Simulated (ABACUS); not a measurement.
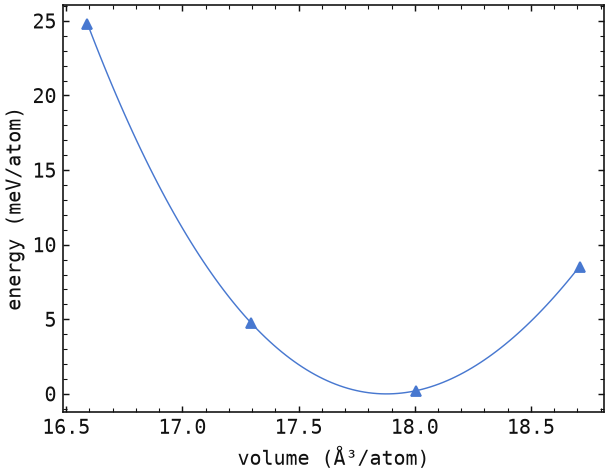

The figure shows the energy against volume.

Method: DFT in plane waves or numerical atomic orbitals with pseudopotentials, no spin polarisation; energies at scaled volumes of the given cell, shape and fractions fixed, counted from the fit's minimum, third-order Birch-Murnaghan fit (ABACUS 3.10.1). Level: r2SCAN.

**For which of these solids was it computed?**
A. HPbNO₄, P1 (No. 1)
B. BAs, F-43m (No. 216)
C. NaI, Fm-3m (No. 225)

A, HPbNO₄: energy from 0.21 meV/atom to 24.82 meV/atom, V0 17.88 Å³/atom, B0 76.2 GPa. The others give: BAs, energy from 0.13 meV/atom to 35.65 meV/atom, V0 13.83 Å³/atom, B0 136 GPa; NaI, energy from 0.00 meV/atom to 10.48 meV/atom, V0 33.24 Å³/atom, B0 18 GPa.

For HPbNO₄, limits of the calculation: home made orbitals; spin-orbit coupling left out, heavy elements; shape and atomic fractions are frozen while scaling, which makes layered, chain and framework solids too stiff.

For NaI, limits of the calculation: coarse k mesh.

Cost: 13 of the runs behind this (r2SCAN equation of state; inputs of 2 to 7 atoms) needed 10 to 43 s of wall time each (median 18 s), on 4 MPI ranks of various Intel Xeon processors. Launch command of the longest: `OMP_NUM_THREADS=1 mpirun -np 4 abacus > log`. The hosts were shared, so the times are rough.
